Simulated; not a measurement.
# Electron bands of Bi₂Se₃

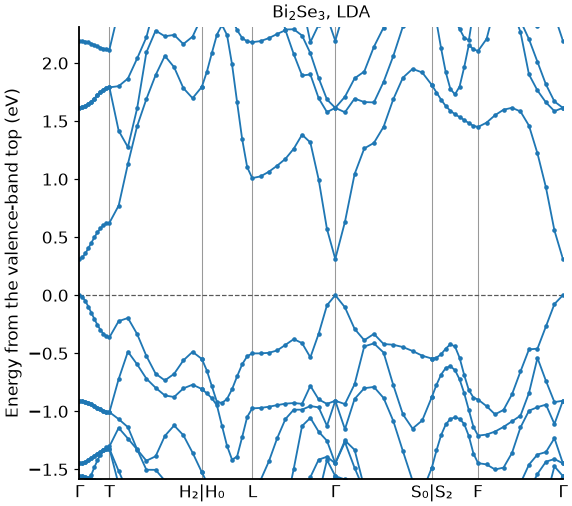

Bi₂Se₃ (space group R3̄m, No. 166), a = 4.191 Å and c = 29.929 Å. The plot shows bands calculated with the LDA functional (a plane-wave cutoff of 420 eV and 6 × 6 × 6 k-points). Dots are the computed points. Zero is the top of the valence band.

Both band edges lie at Γ on this path. The smallest gap on the path, 0.31 eV, is a vertical one to within 0.01 eV. No spin–orbit coupling is included, which for Bi changes the bands noticeably.

| point | highest filled (eV) | lowest empty (eV) | difference (eV) |
| --- | --- | --- | --- |
| Γ | 0.00 | 0.31 | 0.31 |
| T | −0.36 | 0.62 | 0.99 |
| H₂ | −0.55 | 1.79 | 2.34 |
| H₀ | −0.55 | 1.79 | 2.34 |
| L | −0.50 | 1.01 | 1.51 |
| S₀ | −0.55 | 1.81 | 2.36 |
| S₂ | −0.55 | 1.81 | 2.36 |
| F | −0.90 | 1.45 | 2.35 |

The run (SCF and bands, LDA, Bi2Se3, 5 atoms, k-mesh 6×6×6, cutoff 420 eV) took 30 s on 4 threads of Arm Neoverse V1, shared host.
